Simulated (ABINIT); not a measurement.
# BaHI (P4/nmm): a self-consistent loop beyond G0W0, cycle by cycle

Wanted: G0W0 and self-consistent gaps of BaHI (P4/nmm), with the cost of the cycles.

Program: ABINIT 10.8.3. Level of theory: LDA and many-body steps on it, plane waves. Results are calculated unless marked as measured.

## (1) The structure

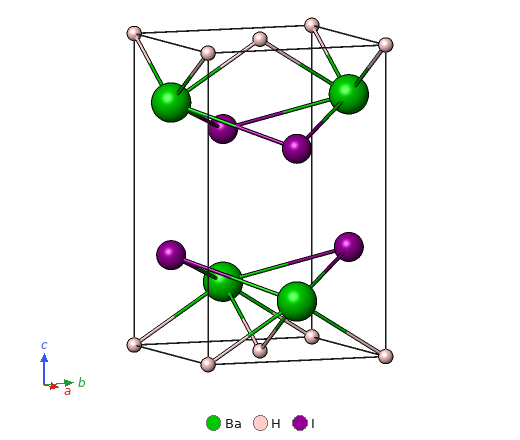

The cell as given, slightly off an axis (barium green, hydrogen pink, iodine purple). Some periodic images of atoms are drawn too.

The cell and positions come from the Crystallography Open Database and are kept as given unless a step says otherwise. Spin-orbit coupling is left out unless a step names it.

## (2) Empty states on the mesh, 2×2×1 mesh, 151 bands

This step: ABINIT 10.8.3; DFT, LDA, plane waves, norm-conserving pseudopotentials.

The sums over transitions need many empty states on a uniform mesh; this step solves for them.

Input file run.abi:

```
acell 3*1.0 Angstrom
rprim 
  4.828000000000 0.000000000000 0.000000000000
  0.000000000000 4.828000000000 0.000000000000
  0.000000000000 0.000000000000 7.867000000000
ntypat 3
znucl 56 1 53
natom 6
typat 1 1 2 2 3 3
xred 
  0.000000000000 0.500000000000 0.190000000000
  0.500000000000 0.000000000000 0.810000000000
  0.000000000000 0.000000000000 0.000000000000
  0.500000000000 0.500000000000 0.000000000000
  0.000000000000 0.500000000000 0.680000000000
  0.500000000000 0.000000000000 0.320000000000
pp_dirpath "pseudos"
pseudos "Ba.upf, H.upf, I.upf"
ecut 31
ngkpt 2 2 1
nshiftk 1
shiftk 0 0 0
kptopt 1
chksymbreak 0
iscf -2
irdden 1
istwfk *1
nband 151
nbdbuf 12
tolwfr 1e-09
nstep 60
prtvol 0
indata_prefix "in"
outdata_prefix "out"
tmpdata_prefix "tmp"
```

Started as:

```bash
OMP_NUM_THREADS=1 mpirun -n 3 abinit run.abi > log
```

Numbers of over 12 decimals in the logs are rounded to 6 here.

What it wrote:

```text
.Version 10.8.3 of ABINIT. v10.8.2 released Aug 2026.

 Symmetries : space group P4/n m m (#129); Bravais tP (primitive tetrag.)
[... echo of the input left out ...]
== DATASET  1 ==================================================================
-   mpi_nproc: 3, omp_nthreads: 1 (-1 if OMP is not activated)

--- !DatasetInfo
iteration_state: {dtset: 1, }
dimensions: {natom: 6, nkpt: 3, mband: 151, nsppol: 1, nspinor: 1, nspden: 1, mpw: 10257, }
cutoff_energies: {ecut:  31.0, pawecutdg:  -1.0, }
[...]
1.45478    1.47116    1.48684    1.48684    1.48764    1.50997    1.50997    1.52238
   1.52238    1.52728    1.54025    1.54031    1.54031    1.55394    1.56264    1.56264
   1.56470    1.57576    1.57576    1.57651    1.59090    1.60974    1.61618
 prteigrs : prtvol=0 or 1, do not print more k-points.

== END DATASET(S) ==============================================================
================================================================================

 -outvars: echo values of variables after computation  --------
            nband         151
             nkpt           3
          spgroup         129
 [... the other variables as echoed above ...]

 Calculation completed.
```

Elapsed: 97 s, on 3 MPI ranks of Arm Neoverse N1, shared host; peak memory 0.37 GiB.

This step gave:

* gap: 2.962 eV
* k of the valence top: 0.5, 0, 0
* k of the conduction bottom: 0, 0, 0
* least direct gap: 3.563 eV
* k points computed: 3
* lowest point of the top converged band, above the valence top: 38.76 eV

On this mesh the gap is 2.962 eV.

The density comes from a self-consistent run that is not shown.

## (3) Screening, 2×2×1 mesh, 139 bands, screening to 106.1 eV

The RPA dielectric matrix is built and inverted for each q.

This step: RPA screening on LDA, plane waves, norm-conserving pseudopotentials.

Changes to run.abi since step 2:

```diff
@@ -24,10 +24,11 @@
 chksymbreak 0
-iscf -2
-irdden 1
 istwfk *1
-nband 151
-nbdbuf 12
-tolwfr 1e-09
-nstep 60
-prtvol 0
+occopt 1
+irdwfk 1
+optdriver 3
+nband 139
+ecuteps 3.9
+inclvkb 2
+awtr 1
+symchi 1
 indata_prefix "in"
```

Started as:

```bash
OMP_NUM_THREADS=1 mpirun -n 4 abinit run.abi > log
```

What it wrote:

```text
.Version 10.8.3 of ABINIT. v10.8.2 released Aug 2026.

 Symmetries : space group P4/n m m (#129); Bravais tP (primitive tetrag.)
[... echo of the input left out ...]
== DATASET  1 ==================================================================
-   mpi_nproc: 4, omp_nthreads: 1 (-1 if OMP is not activated)

--- !DatasetInfo
iteration_state: {dtset: 1, }
dimensions: {natom: 6, nkpt: 3, mband: 139, nsppol: 1, nspinor: 1, nspden: 1, mpw: 10257, }
cutoff_energies: {ecut:  31.0, pawecutdg:  -1.0, }
electrons: {nelect:   3.60000000E+01, charge:   0.00000000E+00, occopt:   1.00000000E+00, tsmear:   1.00000000E-02, }

 SCREENING: Calculation of the susceptibility and dielectric matrices

 Based on a program developped by R.W. Godby, V. Olevano, G. Onida, and L. Reining.
 Incorporated in ABINIT by V. Olevano, G.-M. Rignanese, and M. Torrent.
.Using double precision arithmetic ; gwpc =  8

[... cell and pseudopotentials left out ...]
--------------------------------------------------------------------------------

 ==== K-mesh for the wavefunctions ====
 Number of points in the irreducible wedge :     3
[... list of points left out ...]
 Together with 16 symmetry operations and time-reversal symmetry
 yields     4 points in the full Brillouin Zone.

 ==== Q-mesh for the screening function ====
 Number of points in the irreducible wedge :     3
[... list of points left out ...]
 Together with 16 symmetry operations and time-reversal symmetry
 yields     4 points in the full Brillouin Zone.

 setmesh: FFT mesh size selected  =    32x   32x   54
          total number of points  =        55296

 vcoul_init : cutoff-mode = AUXILIARY_FUNCTION
 q-points for optical limit:   1
     1)      0.000010    0.000020    0.000030

- screening: taking advantage of time-reversal symmetry
- Maximum band index for partially occupied states nbvw = 18
- Remaining bands to be divided among processors   nbcw = 121
- Number of bands treated by each node ~30

 Number of electrons calculated from density =   36.0000; Expected =   36.0000
 average of density, n =  0.029091
 r_s =    2.0170
 omega_plasma =   16.4527 [eV]

 calculating chi0 at frequencies [eV] :
  1    0.000000E+00    0.000000E+00
  2    0.000000E+00    1.645268E+01

--------------------------------------------------------------------------------
  q-point number  1        q = ( 0.000000, 0.000000, 0.000000) [r.l.u.]
--------------------------------------------------------------------------------
[... chi0 elements left out ...]
 For q-point:  0.000010 0.000020 0.000030
  dielectric constant =   5.0053
  dielectric constant without local fields =   5.8862

  Average fulfillment of the sum rule on Im[epsilon] for q-point    1 :     85.29  [%]
[... wings left out ...]
  q-point number  2        q = ( 0.500000, 0.000000, 0.000000) [r.l.u.]
--------------------------------------------------------------------------------
[... chi0 elements left out ...]
  Average fulfillment of the sum rule on Im[epsilon] for q-point    2 :     89.75  [%]

 [... 1 further q-points ...]
```

Elapsed: 36 s, on 4 MPI ranks; peak memory 1.1 GiB.

Numbers from this step:

```
ε∞ with local fields, on this mesh, along the program's q direction : 5.005
the same without local fields                                       : 5.886
plasma frequency                                                    : 16.45 eV
plane waves in the screening matrix                                 : 461
```

Local fields lower ε∞ by 15 %. On a Γ-centred mesh this coarse the value itself is usually too large, while a short band sum pulls it down.

## (4) G0W0

The self-energy is evaluated for the states that the input lists, and the levels follow from it, in one-shot runs by the linearised quasiparticle equation.

This step: G0W0 on LDA, plane waves, norm-conserving pseudopotentials.

Changes to run.abi since step 3:

```diff
@@ -27,8 +27,17 @@
 irdwfk 1
-optdriver 3
+optdriver 4
 nband 139
+gwcalctyp 0
+ecutsigx 31
+symsigma 1
+nkptgw 2
+kptgw 
+  0.5000000000 0.0000000000 0.0000000000
+  0.0000000000 0.0000000000 0.0000000000
+bdgw 
+  17 20
+  17 21
 ecuteps 3.9
-inclvkb 2
-awtr 1
-symchi 1
+irdscr 1
+ppmodel 1
 indata_prefix "in"
```

What it wrote:

```text
.Version 10.8.3 of ABINIT. v10.8.2 released Aug 2026.

 Symmetries : space group P4/n m m (#129); Bravais tP (primitive tetrag.)
[... echo of the input left out ...]
== DATASET  1 ==================================================================
-   mpi_nproc: 4, omp_nthreads: 1 (-1 if OMP is not activated)

--- !DatasetInfo
iteration_state: {dtset: 1, }
dimensions: {natom: 6, nkpt: 3, mband: 139, nsppol: 1, nspinor: 1, nspden: 1, mpw: 10257, }
cutoff_energies: {ecut:  31.0, pawecutdg:  -1.0, }
electrons: {nelect:   3.60000000E+01, charge:   0.00000000E+00, occopt:   1.00000000E+00, tsmear:   1.00000000E-02, }

 SIGMA: Calculation of the GW corrections

 Based on a program developped by R.W. Godby, V. Olevano, G. Onida, and L. Reining.
 Incorporated in ABINIT by V. Olevano, G.-M. Rignanese, and M. Torrent.
.Using double precision arithmetic ; gwpc =  8

[... cell and pseudopotentials left out ...]
--------------------------------------------------------------------------------

 ==== K-mesh for the wavefunctions ====
 Number of points in the irreducible wedge :     3
[... list of points left out ...]
 Together with 16 symmetry operations and time-reversal symmetry
 yields     4 points in the full Brillouin Zone.

 ==== Q-mesh for screening function ====
 Number of points in the irreducible wedge :     3
[... list of points left out ...]
 Together with 16 symmetry operations and time-reversal symmetry
 yields     4 points in the full Brillouin Zone.

 vcoul_init : cutoff-mode = AUXILIARY_FUNCTION
 q-points for optical limit:   1
     1)      0.000010    0.000020    0.000030
 setmesh: FFT mesh size selected  =    48x   48x   75
          total number of points  =       172800

 Number of electrons calculated from density =   36.0000; Expected =   36.0000
 average of density, n =  0.029091
 r_s =    2.0170
 omega_plasma =   16.4527 [eV]

 === KS Band Gaps ===
  >>>> For spin  1
   Minimum direct gap =   3.5628 [eV], located at k-point      :   0.0000  0.0000  0.0000
   Fundamental gap    =   2.9617 [eV], Top of valence bands at :   0.5000  0.0000  0.0000
                                       Bottom of conduction at :   0.0000  0.0000  0.0000
 SIGMA fundamental parameters:
 PLASMON POLE MODEL  1
 number of plane-waves for SigmaX                10257
 number of plane-waves for SigmaC and W            461
 number of plane-waves for wavefunctions         10257
 number of bands                                   139
 number of independent spin polarizations            1
 number of spinorial components                      1
 number of k-points in IBZ                           3
 number of q-points in IBZ                           3
 number of symmetry operations                      16
 number of k-points in BZ                            4
 number of q-points in BZ                            4
 number of frequencies for dSigma/dE                 9
 frequency step for dSigma/dE [eV]                0.25
 number of omega for Sigma on real axis              0
 max omega for Sigma on real axis  [eV]           0.00
 zcut for avoiding poles [eV]                     0.10

 EPSILON^-1 parameters (SCR file):
 dimension of the eps^-1 matrix on file            461
 dimension of the eps^-1 matrix used               461
 number of plane-waves for wavefunctions         10257
 number of bands                                   139
 number of q-points in IBZ                           3
 number of frequencies                               2
 number of real frequencies                          1
 number of imag frequencies                          1

 matrix elements of self-energy operator (all in [eV])

 Perturbative Calculation

--- !SelfEnergy_ee
iteration_state: {dtset: 1, }
kpoint     : [   0.500,    0.000,    0.000, ]
spin       : 1
KS_gap     :    3.743
QP_gap     :    5.321
Delta_QP_KS:    1.578
data: !SigmaeeData |
     Band     E0 <VxcDFT>   SigX SigC(E0)      Z dSigC/dE  Sig(E)    E-E0       E
       17   2.578 -10.660 -13.525   2.106   0.775  -0.290 -11.248  -0.588   1.990
       18   2.578 -10.660 -13.525   2.106   0.775  -0.290 -11.248  -0.588   1.990
       19   6.321  -8.821  -3.983  -3.617   0.811  -0.233  -7.831   0.990   7.311
       20   6.321  -8.821  -3.983  -3.617   0.811  -0.233  -7.831   0.990   7.311

--- !SelfEnergy_ee
iteration_state: {dtset: 1, }
kpoint     : [   0.000,    0.000,    0.000, ]
spin       : 1
KS_gap     :    3.563
QP_gap     :    5.037
Delta_QP_KS:    1.474
data: !SigmaeeData |
     Band     E0 <VxcDFT>   SigX SigC(E0)      Z dSigC/dE  Sig(E)    E-E0       E
       17   1.870  -9.738 -12.577   2.102   0.764  -0.309 -10.301  -0.563   1.306
       18   1.977  -9.936 -12.718   2.043   0.775  -0.290 -10.509  -0.573   1.404
       19   5.540  -8.655  -4.139  -3.410   0.815  -0.227  -7.754   0.901   6.441
       20   6.384  -9.014  -4.318  -3.508   0.811  -0.232  -8.050   0.964   7.348
       21   6.384  -9.014  -4.318  -3.508   0.811  -0.232  -8.050   0.964   7.348

== END DATASET(S) ==============================================================
================================================================================

 -outvars: echo values of variables after computation  --------
           etotal      0.0000000000E+00
            nband         139
             nkpt           3
          spgroup         129
 [... the other variables as echoed above ...]

 Calculation completed.
```

The job ended after 25 s (4 MPI ranks; peak memory 1 GiB).

Numbers from this step:

* G0W0 gap on the points computed: 4.451 eV
* starting gap on the mesh: 2.962 eV
* k of the valence top: 0.5, 0, 0
* k of the conduction bottom: 0, 0, 0
* Z at the valence top: 0.775
* Z at the conduction bottom: 0.815
* least direct G0W0 gap on the computed points: 5.037 eV

The gap on the mesh goes from 2.96 eV to 4.45 eV, a correction of +1.49 eV.

## (5) evGW0, cycle 1

This step: evGW0 on LDA, plane waves, norm-conserving pseudopotentials.

Changes to run.abi since step 4:

```diff
@@ -29,12 +29,14 @@
 nband 139
-gwcalctyp 0
+gwcalctyp 10
 ecutsigx 31
 symsigma 1
-nkptgw 2
+nkptgw 3
 kptgw 
+  0.0000000000 0.0000000000 0.0000000000
   0.5000000000 0.0000000000 0.0000000000
-  0.0000000000 0.0000000000 0.0000000000
+  0.5000000000 0.5000000000 0.0000000000
 bdgw 
-  17 20
-  17 21
+  11 22
+  11 22
+  11 22
 ecuteps 3.9
```

What it wrote:

```text
.Version 10.8.3 of ABINIT. v10.8.2 released Aug 2026.

 Symmetries : space group P4/n m m (#129); Bravais tP (primitive tetrag.)
[... echo of the input left out ...]
== DATASET  1 ==================================================================
-   mpi_nproc: 4, omp_nthreads: 1 (-1 if OMP is not activated)

--- !DatasetInfo
iteration_state: {dtset: 1, }
dimensions: {natom: 6, nkpt: 3, mband: 139, nsppol: 1, nspinor: 1, nspden: 1, mpw: 10257, }
cutoff_energies: {ecut:  31.0, pawecutdg:  -1.0, }
electrons: {nelect:   3.60000000E+01, charge:   0.00000000E+00, occopt:   1.00000000E+00, tsmear:   1.00000000E-02, }

 SIGMA: Calculation of the GW corrections

 Based on a program developped by R.W. Godby, V. Olevano, G. Onida, and L. Reining.
 Incorporated in ABINIT by V. Olevano, G.-M. Rignanese, and M. Torrent.
.Using double precision arithmetic ; gwpc =  8

[... cell and pseudopotentials left out ...]
--------------------------------------------------------------------------------

 ==== K-mesh for the wavefunctions ====
 Number of points in the irreducible wedge :     3
[... list of points left out ...]
 Together with 16 symmetry operations and time-reversal symmetry
 yields     4 points in the full Brillouin Zone.

 ==== Q-mesh for screening function ====
 Number of points in the irreducible wedge :     3
[... list of points left out ...]
 Together with 16 symmetry operations and time-reversal symmetry
 yields     4 points in the full Brillouin Zone.

 vcoul_init : cutoff-mode = AUXILIARY_FUNCTION
 q-points for optical limit:   1
     1)      0.000010    0.000020    0.000030
 setmesh: FFT mesh size selected  =    48x   48x   75
          total number of points  =       172800

 Number of electrons calculated from density =   36.0000; Expected =   36.0000
[...]
--- !SelfEnergy_ee
iteration_state: {dtset: 1, }
kpoint     : [   0.500,    0.000,    0.000, ]
spin       : 1
KS_gap     :    3.743
QP_gap     :    5.321
Delta_QP_KS:    1.578
data: !SigmaeeData |
     Band     E_DFT   <VxcDFT>   E(N-1)  <Hhartree>   SigX  SigC[E(N-1)]    Z     dSigC/dE  Sig[E(N)]  DeltaE  E(N)_pert E(N)_diago
[...]
--- !SelfEnergy_ee
iteration_state: {dtset: 1, }
kpoint     : [   0.500,    0.500,    0.000, ]
spin       : 1
KS_gap     :    4.144
QP_gap     :    5.714
Delta_QP_KS:    1.570
data: !SigmaeeData |
     Band     E_DFT   <VxcDFT>   E(N-1)  <Hhartree>   SigX  SigC[E(N-1)]    Z     dSigC/dE  Sig[E(N)]  DeltaE  E(N)_pert E(N)_diago
[...]
21     8.089   -10.064     8.089    18.153    -4.731    -3.793     0.809    -0.236    -8.817     1.247     9.336     9.630
       22     8.089   -10.064     8.089    18.153    -4.731    -3.793     0.809    -0.236    -8.817     1.247     9.336     9.630

 New Fermi energy :        1.555435E-01 Ha ,    4.232553E+00 eV

 === QP Band Gaps ===
  >>>> For spin  1
   Minimum direct gap =   5.4080 [eV], located at k-point      :   0.0000  0.0000  0.0000
   Fundamental gap    =   4.8264 [eV], Top of valence bands at :   0.5000  0.0000  0.0000
                                       Bottom of conduction at :   0.0000  0.0000  0.0000

 writing QP data on file : out_QPS

 Convergence of QP corrections
 >>>>> For spin  1 <<<<<
.  kptgw no:  1; Maximum DeltaE = (  -0.701   0.000) for band index: 12
.  kptgw no:  2; Maximum DeltaE = (  -0.741  -0.000) for band index: 11
.  kptgw no:  3; Maximum DeltaE = (  -0.757   0.000) for band index: 12

== END DATASET(S) ==============================================================
================================================================================

 -outvars: echo values of variables after computation  --------
           etotal      0.0000000000E+00
            nband         139
             nkpt           3
          spgroup         129
 [... the other variables as echoed above ...]

 Calculation completed.
```

Run time: 82 s. Hardware: 4 MPI ranks; peak memory 1.3 GiB.

Numbers from this step:

```yaml
quasiparticle_gap_on_the_points_computed: 4.827 eV
gap_of_the_density_functional_on_the_mesh: 2.962 eV
k_of_the_valence_top: 0.5, 0, 0
k_of_the_conduction_bottom: 0, 0, 0
z_at_the_valence_top: 0.775
z_at_the_conduction_bottom: 0.815
least_direct_quasiparticle_gap_on_the_computed_points: 5.408 eV
```

Against G0W0 in ABINIT (2×2×1 mesh, 139 bands, screening to 106.1 eV, Godby-Needs plasmon pole), the gap moves by +0.376 eV. This first cycle still uses the starting levels; it takes the full correction, at all points of the mesh, and its linearised value is 4.451 eV.

## (6) evGW0, cycle 2

The corrected levels of the last cycle go back in.

Changes to run.abi since step 5:

```diff
@@ -44,2 +44,3 @@
 ppmodel 1
+irdqps 1
 indata_prefix "in"
```

What it wrote:

```text
.Version 10.8.3 of ABINIT. v10.8.2 released Aug 2026.

 Symmetries : space group P4/n m m (#129); Bravais tP (primitive tetrag.)
[... echo of the input left out ...]
== DATASET  1 ==================================================================
-   mpi_nproc: 4, omp_nthreads: 1 (-1 if OMP is not activated)

--- !DatasetInfo
iteration_state: {dtset: 1, }
dimensions: {natom: 6, nkpt: 3, mband: 139, nsppol: 1, nspinor: 1, nspden: 1, mpw: 10257, }
cutoff_energies: {ecut:  31.0, pawecutdg:  -1.0, }
[...]
Convergence of QP corrections
 >>>>> For spin  1 <<<<<
.  kptgw no:  1; Maximum DeltaE = (   0.000   0.000) for band index:  9
.  kptgw no:  2; Maximum DeltaE = (   0.059  -0.000) for band index: 11
.  kptgw no:  3; Maximum DeltaE = (   0.058  -0.000) for band index: 12

== END DATASET(S) ==============================================================
================================================================================

 -outvars: echo values of variables after computation  --------
           etotal      0.0000000000E+00
            nband         139
             nkpt           3
          spgroup         129
 [... the other variables as echoed above ...]

 Calculation completed.
```

Elapsed: 82 s, on 4 MPI ranks; peak memory 1.3 GiB; 5.5 min of CPU time.

Numbers from this step:

| Item | Value |
| --- | --- |
| quasiparticle gap on the points computed | 4.638 eV |
| gap of the density functional on the mesh | 2.962 eV |
| k of the valence top | 0.5, 0, 0 |
| k of the conduction bottom | 0, 0, 0 |
| least direct quasiparticle gap on the computed points | 5.219 eV |

Against the cycle before, the gap moves by −0.189 eV.

[end of part 1 of 3]

[Paths, hosts, dates, memory and timing lines, banners, echoed tables and standing remarks are left out of the program output.]

[Logs are printed without paths, hosts, clocks, repeated set-up lines and the standing remarks that a program may print on its own settings, such as how far it seeks lower states.]

[Runs of the session that timed out or met a known fault of the program may be left out.]

[Hosts, paths, dates, database ids (printed as entryN), source tags and the programs' standing remarks are cut or masked in the printed files.]

[G0W0 gaps are taken among the corrected bands and points alone; a level outside them can change the order at an edge.]

[Where the unnamed code stands beside ABINIT at settings called matched, ABINIT's density can come from a denser mesh and the files from another edition; pairs whose starting gaps differed by over 0.03 eV were left out, so agreement reads better than it is.]
